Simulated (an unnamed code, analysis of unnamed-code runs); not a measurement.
## H_i (6-fold void) (+1) in a 64-atom cell of AlH3 (R-3c)

How does the lattice of AlH3 (R-3c) respond to H_i (6-fold void) at charge +1, and which states lie at the filling edge? The model is a cell of 64 host atoms with 1 H put in.

Calculated with the unnamed code; plane-wave PAW DFT, r2SCAN; relaxation and single points of a defect supercell at fixed charge in a uniform background.

## (1) The structure

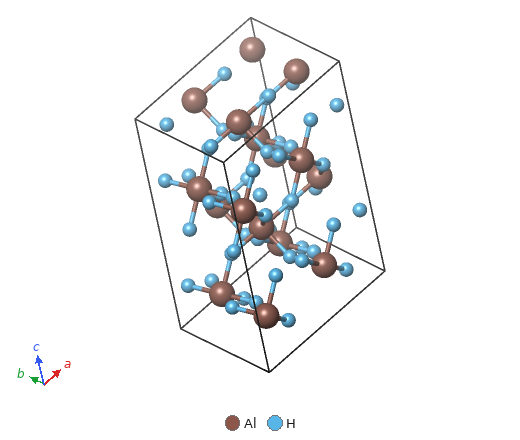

The cell as given, slightly off an axis (aluminium brown, hydrogen blue). Bonds to atoms that aren't drawn are left out.

The cell holds 65 atoms: 16 Al and 49 H. Its edges and angles: a = 9.364 Å, b = 9.364 Å, c = 9.364 Å, α = 56.5°, β = 56.5°, γ = 56.5°. It derives from AlH3 (space group R-3c). Nearest the centre at fractional (0.091, 0.091, 0.091): H65 at 0.00 Å, H16 at 1.81 Å, H19 at 1.81 Å, H36 at 1.81 Å, H15 at 1.84 Å, H37 at 1.84 Å, H22 at 1.84 Å, Al2 at 2.13 Å. The cell carries charge +1.

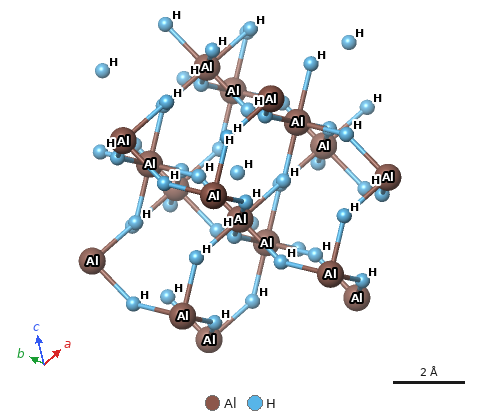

The atoms within 5 Å of the centre. Bonds to atoms that aren't drawn are left out.

Known beforehand: the electronic dielectric constant, (4.62, 4.62, 4.82), and the static one, (11.29, 11.29, 13.67), computed on the host (DFPT, PBEsol, on the r2SCAN cell), and a cell off the functional's own equilibrium shifts the ionic part.

The cell's shortest repeat is 8.9 Å.

## (2) Relaxation, r2SCAN

Each atom starts 0.05 Å or so off its site in a random direction: a symmetric start keeps its symmetry, and would miss off-centre moves and Jahn–Teller distortions. Forces are taken at the zone centre alone. The cell holds 1 electron fewer than the neutral one, with a uniform background that keeps it neutral on the whole.

qp1.relax_smeared/input.yaml

```yaml
crystal:
  lattice:
    - [4.43282735, 2.5592941, 7.84086127]
    - [-4.43282735, 2.5592941, 7.84086127]
    - [0.0, -5.11858809, 7.8408613]
  atoms:
    - { symbol: Al, position: [0.25, 0.25, 0.25] }
    - { symbol: Al, position: [0.0, 0.0, 0.0] }
    - { symbol: H, position: [0.18866411, 0.375, 0.06133589] }
    - { symbol: H, position: [0.375, 0.06133589, 0.18866411] }
    - { symbol: H, position: [0.43866411, 0.31133589, 0.125] }
    - { symbol: H, position: [0.125, 0.43866411, 0.31133589] }
    - { symbol: H, position: [0.31133589, 0.125, 0.43866411] }
    - { symbol: H, position: [0.06133589, 0.18866411, 0.375] }
    - { symbol: Al, position: [0.25, 0.25, 0.75] }
    - { symbol: Al, position: [0.0, 0.0, 0.5] }
    - { symbol: H, position: [0.18866411, 0.375, 0.56133589] }
    - { symbol: H, position: [0.375, 0.06133589, 0.68866411] }
    - { symbol: H, position: [0.43866411, 0.31133589, 0.625] }
    - { symbol: H, position: [0.125, 0.43866411, 0.81133589] }
    - { symbol: H, position: [0.31133589, 0.125, 0.93866411] }
    - { symbol: H, position: [0.06133589, 0.18866411, 0.875] }
    - { symbol: Al, position: [0.25, 0.75, 0.25] }
    - { symbol: Al, position: [0.0, 0.5, 0.0] }
    - { symbol: H, position: [0.18866411, 0.875, 0.06133589] }
    - { symbol: H, position: [0.375, 0.56133589, 0.18866411] }
    - { symbol: H, position: [0.43866411, 0.81133589, 0.125] }
    - { symbol: H, position: [0.125, 0.93866411, 0.31133589] }
    - { symbol: H, position: [0.31133589, 0.625, 0.43866411] }
    - { symbol: H, position: [0.06133589, 0.68866411, 0.375] }
    - { symbol: Al, position: [0.25, 0.75, 0.75] }
    - { symbol: Al, position: [0.0, 0.5, 0.5] }
    - { symbol: H, position: [0.18866411, 0.875, 0.56133589] }
    - { symbol: H, position: [0.375, 0.56133589, 0.68866411] }
    - { symbol: H, position: [0.43866411, 0.81133589, 0.625] }
    - { symbol: H, position: [0.125, 0.93866411, 0.81133589] }
    - { symbol: H, position: [0.31133589, 0.625, 0.93866411] }
    - { symbol: H, position: [0.06133589, 0.68866411, 0.875] }
    - { symbol: Al, position: [0.75, 0.25, 0.25] }
    - { symbol: Al, position: [0.5, 0.0, 0.0] }
    - { symbol: H, position: [0.68866411, 0.375, 0.06133589] }
    - { symbol: H, position: [0.875, 0.06133589, 0.18866411] }
    - { symbol: H, position: [0.93866411, 0.31133589, 0.125] }
    - { symbol: H, position: [0.625, 0.43866411, 0.31133589] }
    - { symbol: H, position: [0.81133589, 0.125, 0.43866411] }
    - { symbol: H, position: [0.56133589, 0.18866411, 0.375] }
    - { symbol: Al, position: [0.75, 0.25, 0.75] }
    - { symbol: Al, position: [0.5, 0.0, 0.5] }
    - { symbol: H, position: [0.68866411, 0.375, 0.56133589] }
    - { symbol: H, position: [0.875, 0.06133589, 0.68866411] }
    - { symbol: H, position: [0.93866411, 0.31133589, 0.625] }
    - { symbol: H, position: [0.625, 0.43866411, 0.81133589] }
    - { symbol: H, position: [0.81133589, 0.125, 0.93866411] }
    - { symbol: H, position: [0.56133589, 0.18866411, 0.875] }
    - { symbol: Al, position: [0.75, 0.75, 0.25] }
    - { symbol: Al, position: [0.5, 0.5, 0.0] }
    - { symbol: H, position: [0.68866411, 0.875, 0.06133589] }
    - { symbol: H, position: [0.875, 0.56133589, 0.18866411] }
    - { symbol: H, position: [0.93866411, 0.81133589, 0.125] }
    - { symbol: H, position: [0.625, 0.93866411, 0.31133589] }
    - { symbol: H, position: [0.81133589, 0.625, 0.43866411] }
    - { symbol: H, position: [0.56133589, 0.68866411, 0.375] }
    - { symbol: Al, position: [0.75, 0.75, 0.75] }
    - { symbol: Al, position: [0.5, 0.5, 0.5] }
    - { symbol: H, position: [0.68866411, 0.875, 0.56133589] }
    - { symbol: H, position: [0.875, 0.56133589, 0.68866411] }
    - { symbol: H, position: [0.93866411, 0.81133589, 0.625] }
    - { symbol: H, position: [0.625, 0.93866411, 0.81133589] }
    - { symbol: H, position: [0.81133589, 0.625, 0.93866411] }
    - { symbol: H, position: [0.56133589, 0.68866411, 0.875] }
    - { symbol: H, position: [0.090567, 0.090567, 0.090567] }
  host:
    repeats: [2, 2, 2]
    atoms:
      - { symbol: Al, position: [0.5, 0.5, 0.5] }
      - { symbol: Al, position: [0.0, 0.0, 0.0] }
      # ... 6 more atoms of the perfect host
total_charge: 1
basis:
  ecutwfc: 500
  xc_grid: 2
hamiltonian:
  xc: r2scan
kpoints:
  mp_grid: { grid: [1, 1, 1] }
scf:
  occupations: { method: fermi_dirac, width: 0.01 }
  max_iter: 60
output:
  forces: true
  charged_corrections:
    epsilon: [4.62, 4.62, 4.82]
    static_epsilon: [11.29, 11.29, 13.67]
    defect_position: [0.090567, 0.090567, 0.090567]
relax:
  f_tol: 0.01
  max_steps: 80
  random_displacement: { amplitude: 0.05, seed: 4516 }
checkpoint:
  write: "../qp1.relax_smeared.run"
  compress: false
  write_wavefunctions: true
  write_every: 100000
```

The run is started by

```bash
> dft run input.yaml --threads 4 --pin off --max-ram 7536MiB --backend cpu --events-out ev --progress --plain --runs-dir out
```

Numbers of over 12 decimals in the logs are rounded to 6 here.

Log:

```text
[... repeated set-up lines and file paths are left out, and long positions are rounded to six places ...]
Engine: dft, aarch64-unknown-linux-gnu
Pseudopotentials: kind: paw
Pseudopotential: Al, paw, valence charge 3, recommended cutoff 500 eV (meta_gga), Al.paw
Pseudopotential: H, paw, valence charge 1, recommended cutoff 500 eV (meta_gga), H.paw
Functional definition: r2SCAN
  parameter k0 = 0.174
  parameter k1 = 0.065
  parameter a1 = 4.9479
  exchange = r2scan_x(k0 = k0, k1 = k1, a1 = a1)
  correlation = r2scan_c
Crystal: 65 atoms, lattice volume = 533.723 Å³
Basis set: ecut = 500 eV, 13541 PW (Γ), exchange–correlation on 144×144×144 points (8 copies of the dense FFT grid, shifted against one another)
Bands: 113, of which v1, the nominal top of the filled ones, is band 48 counted from 1 (47 counted from 0)
Symmetry: 1 space group operations
k-points: 1
Non-local potential: Al, projectors of the file, l = 0: 2, l = 1: 2, l = 2: 1
Non-local potential: H, projectors of the file, l = 0: 2, l = 1: 1
PAW form: soft (Blöchl's): semilocal exchange-correlation on the pseudo side does not see the compensation charge
PAW frozen core: Al, regenerated for the run's functional (the file was generated under x = pbe(κ = 0.804, μ = 0.219515), c = pbe(β = 0.066725))
PAW one-centre angular grid: Al, 302 points (default); XC on 160 Gauss nodes
PAW one-centre angular grid: H, 302 points (default); XC on 160 Gauss nodes
Initial density: superposition of atomic densities (neutral atoms scaled as one to the charged cell's electrons: chi_scale 0, normalization atom), corrected by the library's trained network
Initial wavefunctions: pseudopotential atomic-orbital guess
Functional: x = r2scan, c = r2scan; τ floored in thin density (d = 2e-4 eV/Å³)
SCF iter   1: F=—  HF=-9429.998985 eV  |F-HF|=—  |Δ(HF+E_count)|=         —  Δρ=1.30e-2  dr2=1.40e0  dr2_τ=2.65e-1  ethr=1.77e-3  ⟨swp⟩=6.0  Hψ=566  notcnv=0  defer=45
preconditioner: auto → Resta (q_TF=auto, 2.050 Å⁻¹)  ε∞=2.7  [insulator: Δε(μ)=2.299 eV  Ē_g=12.159 eV  σ=0.010 eV  W_gap=1.00  n_scr=70 (ndim 8)  ℏωp=15.7 eV  f_vac=0.000  D(μ)=0.00/eV (n_scr^D=0)  ε∞_Penn≈2.7]
SCF iter   2: F=—  HF=-9430.049210 eV  |F-HF|=—  |Δ(HF+E_count)|=   5.02e-2  Δρ=5.71e-3  dr2=1.82e-1  dr2_τ=1.77e-3  ethr=1.46e-3  ⟨swp⟩=3.0  Hψ=186  notcnv=0  defer=57
SCF iter   3: F=—  HF=-9430.027474 eV  |F-HF|=—  |Δ(HF+E_count)|=   2.17e-2  Δρ=1.51e-3  dr2=1.29e-2  dr2_τ=2.27e-4  ethr=1.89e-4  ⟨swp⟩=3.0  Hψ=112  notcnv=0  defer=57
SCF iter   4: F=—  HF=-9430.027268 eV  |F-HF|=—  |Δ(HF+E_count)|=   2.06e-4  Δρ=3.05e-4  dr2=4.48e-4  dr2_τ=1.58e-5  ethr=1.35e-5  ⟨swp⟩=3.0  Hψ=112  notcnv=0  defer=57
SCF iter   5: F=—  HF=-9430.027517 eV  |F-HF|=—  |Δ(HF+E_count)|=   2.49e-4  Δρ=6.64e-5  dr2=2.85e-5  dr2_τ=3.56e-7  ethr=4.66e-7  ⟨swp⟩=2.0  Hψ=161  notcnv=0  defer=57
SCF iter   6: F=-9430.027517 eV  HF=-9430.027516 eV  |F-HF|=2.57e-7  |Δ(HF+E_count)|=   5.98e-7  Δρ=9.71e-6  dr2=4.86e-7  dr2_τ=9.62e-9  ethr=2.60e-9  ⟨swp⟩=4.0  Hψ=243  notcnv=0
SCF 1 converged in 6 iterations: F = -9430.027517 eV  dr2 = 4.86e-7
  greatest PAW one-centre occupation: 0.385 electrons in one spin orbital (limit 2), on the H atom at site 2 (counted from 0), in its partial waves of l = 0
relax step   1: F+E_penalty+E_count = -9430.02751670 eV  Δ(F+E_penalty+E_count) = +0.000e0 eV  max|allowed force component| = 1.032e0 eV/Å  Δτ_max = 0.0000 Å  (6 SCF iters, dr2 threshold 2.50e-6 eV, accepted)
[... the SCF cycles and remarks between the steps are left out from here to the last step ...]
relax step   2: F+E_penalty+E_count = -9431.01185741 eV  Δ(F+E_penalty+E_count) = -9.843e-1 eV  max|allowed force component| = 4.726e-1 eV/Å  Δτ_max = 0.1983 Å  (5 SCF iters, dr2 threshold 6.66e-5 eV, accepted)
relax step   3: F+E_penalty+E_count = -9431.34503690 eV  Δ(F+E_penalty+E_count) = -3.332e-1 eV  max|allowed force component| = 9.220e-1 eV/Å  Δτ_max = 0.1925 Å  (5 SCF iters, dr2 threshold 1.40e-5 eV, accepted)
relax step   4: F+E_penalty+E_count = -9431.66366911 eV  Δ(F+E_penalty+E_count) = -3.186e-1 eV  max|allowed force component| = 1.094e0 eV/Å  Δτ_max = 0.2000 Å  (5 SCF iters, dr2 threshold 1.00e-4 eV, accepted)
relax step   5: F+E_penalty+E_count = -9432.20463494 eV  Δ(F+E_penalty+E_count) = -5.410e-1 eV  max|allowed force component| = 1.171e0 eV/Å  Δτ_max = 0.1961 Å  (5 SCF iters, dr2 threshold 1.00e-4 eV, accepted)
relax step   6: F+E_penalty+E_count = -9432.46309027 eV  Δ(F+E_penalty+E_count) = -2.585e-1 eV  max|allowed force component| = 2.358e0 eV/Å  Δτ_max = 0.1954 Å  (5 SCF iters, dr2 threshold 1.00e-4 eV, accepted)
relax step   7: F+E_penalty+E_count = -9432.87212907 eV  Δ(F+E_penalty+E_count) = -4.090e-1 eV  max|allowed force component| = 5.782e-1 eV/Å  Δτ_max = 0.1999 Å  (5 SCF iters, dr2 threshold 1.00e-4 eV, accepted)
relax step   8: F+E_penalty+E_count = -9433.07014864 eV  Δ(F+E_penalty+E_count) = -1.980e-1 eV  max|allowed force component| = 7.356e-1 eV/Å  Δτ_max = 0.1979 Å  (5 SCF iters, dr2 threshold 2.09e-5 eV, accepted)
relax step   9: F+E_penalty+E_count = -9433.13745525 eV  Δ(F+E_penalty+E_count) = -6.731e-2 eV  max|allowed force component| = 7.047e-1 eV/Å  Δτ_max = 0.1936 Å  (5 SCF iters, dr2 threshold 3.38e-5 eV, accepted)
relax step  10: F+E_penalty+E_count = -9433.23015371 eV  Δ(F+E_penalty+E_count) = -9.270e-2 eV  max|allowed force component| = 1.952e-1 eV/Å  Δτ_max = 0.2000 Å  (5 SCF iters, dr2 threshold 1.00e-4 eV, accepted)
relax step  11: F+E_penalty+E_count = -9433.24399291 eV  Δ(F+E_penalty+E_count) = -1.384e-2 eV  max|allowed force component| = 1.880e-1 eV/Å  Δτ_max = 0.2000 Å  (5 SCF iters, dr2 threshold 2.92e-6 eV, accepted)
relax step  12: F+E_penalty+E_count = -9433.26085008 eV  Δ(F+E_penalty+E_count) = -1.686e-2 eV  max|allowed force component| = 6.341e-2 eV/Å  Δτ_max = 0.0490 Å  (5 SCF iters, dr2 threshold 2.71e-6 eV, accepted)
relax step  13: F+E_penalty+E_count = -9433.26202867 eV  Δ(F+E_penalty+E_count) = -1.179e-3 eV  max|allowed force component| = 3.008e-2 eV/Å  Δτ_max = 0.0196 Å  (5 SCF iters, dr2 threshold 4.58e-7 eV, accepted)
relax step  14: F+E_penalty+E_count = -9433.26211523 eV  Δ(F+E_penalty+E_count) = -8.656e-5 eV  max|allowed force component| = 2.254e-2 eV/Å  Δτ_max = 0.0056 Å  (5 SCF iters, dr2 threshold 1.03e-7 eV, accepted)
relax step  15: F+E_penalty+E_count = -9433.26218747 eV  Δ(F+E_penalty+E_count) = -7.224e-5 eV  max|allowed force component| = 8.902e-3 eV/Å  Δτ_max = 0.0018 Å  (3 SCF iters, dr2 threshold 1.14e-7 eV, accepted)
iter 1 solved again at ethr=7.85e-11 eV; its pass at ethr=3.10e-3 eV (dr2=7.54e-8 eV) is discarded
SCF iter   1: F=—  HF=-9433.262187 eV  |F-HF|=—  |Δ(HF+E_count)|=         —  Δρ=3.56e-6  dr2=7.54e-8  dr2_τ=2.24e-9  ethr=7.85e-11  ⟨swp⟩=1.0  Hψ=314  notcnv=0  defer=58
SCF iter   2: F=-9433.262187 eV  HF=-9433.262187 eV  |F-HF|=1.11e-8  |Δ(HF+E_count)|=   4.24e-8  Δρ=2.19e-6  dr2=2.65e-8  dr2_τ=3.28e-10  ethr=7.85e-11  ⟨swp⟩=3.0  Hψ=213  notcnv=0
SCF 16 converged in 2 iterations: F = -9433.262187 eV  dr2 = 2.65e-8
relax step  16: F+E_penalty+E_count = -9433.26218749 eV  Δ(F+E_penalty+E_count) = -1.495e-8 eV  max|allowed force component| = 8.909e-3 eV/Å  Δτ_max = 0.0000 Å  (2 SCF iters, accepted)
NSCF: frozen V_eff on 1 k-points
the band table was solved once a step of the walk had ended and its energy, with any forces and stress, was formed, with the checks that follow a solve (692 applications of the Hamiltonian). They found nothing against the state; [...]
iter 1 solved again at ethr=2.76e-11 eV; its pass at ethr=3.10e-3 eV (dr2=2.65e-8 eV) is discarded
SCF iter   1: F=—  HF=-9433.262187 eV  |F-HF|=—  |Δ(HF+E_count)|=         —  Δρ=2.19e-6  dr2=2.65e-8  dr2_τ=3.28e-10  ethr=2.76e-11  ⟨swp⟩=1.0  Hψ=314  notcnv=0
SCF iter   2: F=-9433.262187 eV  HF=-9433.262187 eV  |F-HF|=5.13e-9  |Δ(HF+E_count)|=   8.91e-9  Δρ=1.33e-6  dr2=9.49e-9  dr2_τ=1.17e-10  ethr=2.76e-11  ⟨swp⟩=3.0  Hψ=185  notcnv=0
SCF 17 converged in 2 iterations: F = -9433.262187 eV  dr2 = 9.49e-9
NSCF: frozen V_eff on 1 k-points
the band table was solved once a step of the walk had ended and its energy, with any forces and stress, was formed, with the checks that follow a solve (452 applications of the Hamiltonian). They found nothing against the state; [...]
SCF converged after 2 iterations
Free energy (F): -9433.262187 eV
Harris-Foulkes:  -9433.262187 eV  (|F-HF|=5.13e-9)
Internal energy: -9433.262187 eV  (E = F + TS)
E sigma→0 (E₀):  -9433.262187 eV
Fermi energy:    2.446776 eV
--- Per-component energies (eV) ---
  E_band       = -225.662989
  E_kinetic    = 1083.815147
  E_local      = -744.638368  (includes V_loc(G=0)·N_el)
  E_nonlocal   = 214.635585
  E_hartree    = 194.189287
  E_xc         = -1041.552149
  E_vxc        = -1125.889518  (∫ρ·V_xc dr)
  E_paw        = -7594.862027  (= ΣΔE_a)
  E_vpaw       = -88.052771  (= ΣTr[D̂ρ^β])
  E_aug_tail   = -0.023406  (compensation charges beyond the density's cutoff)
  E_vtau       = 46.111795  (kinetic-family band-sum trace: ∫τ·v_τ [+ j·A + Jᵃ·Aᵃ] dr)
  E_ewald      = -1543.864528
  E_core_change = -0.961729  (= ΣΔE_core)
  E_smearing   = -0.000000  (= −TS)
  E_closure    = -0.000000  (closes the sum)
  E_deformation_potential = 10.310516  (in the stress; not in F)
  Σ components = -9433.262187   (vs F -9433.262187, Δ=0.00e0)
--- Forces (eV/Å), atoms counted from 1 ---
  atom   1  Al     0.00019960     0.00051610    -0.00025534
  atom   2  Al    -0.00029164    -0.00002242     0.00052592
  [... 6 atoms left out ...]
  atom   9  Al     0.00007267     0.00005242    -0.00026413
  [... 5 atoms left out ...]
  atom  15  H     -0.00025102    -0.00000866    -0.00002477
  atom  16  H     -0.00036632    -0.00013319     0.00016234
  [... 2 atoms left out ...]
  atom  19  H      0.00032701    -0.00007791     0.00012701
  [... 2 atoms left out ...]
  atom  22  H      0.00560386     0.00364949     0.00837326
  [... 10 atoms left out ...]
  atom  33  Al    -0.00022310     0.00073469    -0.00009761
  [... 2 atoms left out ...]
  atom  36  H      0.00002390    -0.00013326    -0.00051469
  atom  37  H      0.00002842     0.00036847    -0.00004000
  [... 27 atoms left out ...]
  atom  65  H     -0.00650386    -0.00298347    -0.00889809
  max |Σ_I F_I| component: 7.54e-4 eV/Å
--- Charged-cell corrections in eV (Makov–Payne, q = +1.000 e, ε = [11.290, 11.290, 13.670]) ---
  F (periodic)     = -9433.262187  (uncorrected; the corrections below are reported, never added to it)
  E_corr1          = +0.213037  (monopole, q²α_M/2ε̄L, of the cell on which ε is isotropic)
  F Makov-Payne    = -9433.049150  (F + E_corr1; no measured alignment; for a localised charge, not one spread in a band: unchecked)
  no potential alignment in this run, which stands beside a crystal: run the host's input off dft write-host-input, and read the two finished runs by dft place-levels (neither reads a slab, a wire or a sheet, whose cell leaves a vacuum)
--- Band table (eV) ---
  k-point 0: bands = ["-8.1812", "-6.8284", "-5.9480", "-5.6754", [... 105 left out ...] "13.1696", "13.2414", "13.6017", "13.7374"]
--- Relaxed structure (16 steps of the walk, 16 accepted, 0 SCFs on fresh bases) ---
  F+E_penalty+E_count = -9433.26218749 eV   max|allowed force component| = 8.909e-3 eV/Å
  atoms:
    - { symbol: Al, position: [0.250116, 0.251638, 0.247879] }
    - { symbol: Al, position: [-0.000511, 0.001123, -0.002647] }
    [... 6 atoms left out ...]
    - { symbol: Al, position: [0.250206, 0.251471, 0.747036] }
    [... 5 atoms left out ...]
    - { symbol: H, position: [0.309040, 0.124066, 0.939278] }
    - { symbol: H, position: [0.058918, 0.191185, 0.874725] }
    [... 2 atoms left out ...]
    - { symbol: H, position: [0.196313, 0.867403, 0.056953] }
    [... 2 atoms left out ...]
    - { symbol: H, position: [0.166913, 0.986783, 0.260186] }
    [... 10 atoms left out ...]
    - { symbol: Al, position: [0.748469, 0.253916, 0.245740] }
    [... 2 atoms left out ...]
    - { symbol: H, position: [0.883136, 0.055687, 0.193123] }
    - { symbol: H, position: [0.940586, 0.309702, 0.124935] }
    [... 27 atoms left out ...]
    - { symbol: H, position: [0.082830, -0.011212, 0.262218] }
```

The job ended after 95 s (4 threads of Arm Neoverse N1, shared host; peak memory 0.81 GiB; 6.1 min of CPU time).

(Part 1 of 2 ends here.)

[Logs are printed without paths, hosts, clocks, repeated set-up lines and the standing remarks that a program may print on its own settings, such as how far it seeks lower states.]

[Hosts, paths, dates, database ids (printed as entryN), source tags and the programs' standing remarks are cut or masked in the printed files.]

[A defect's name tells the site on which it was built; relaxed atoms can leave that site.]

[For some hosts the program warned that the k-mesh of the response run may be too coarse for force constants and the static dielectric constant; such warnings are not shown here.]
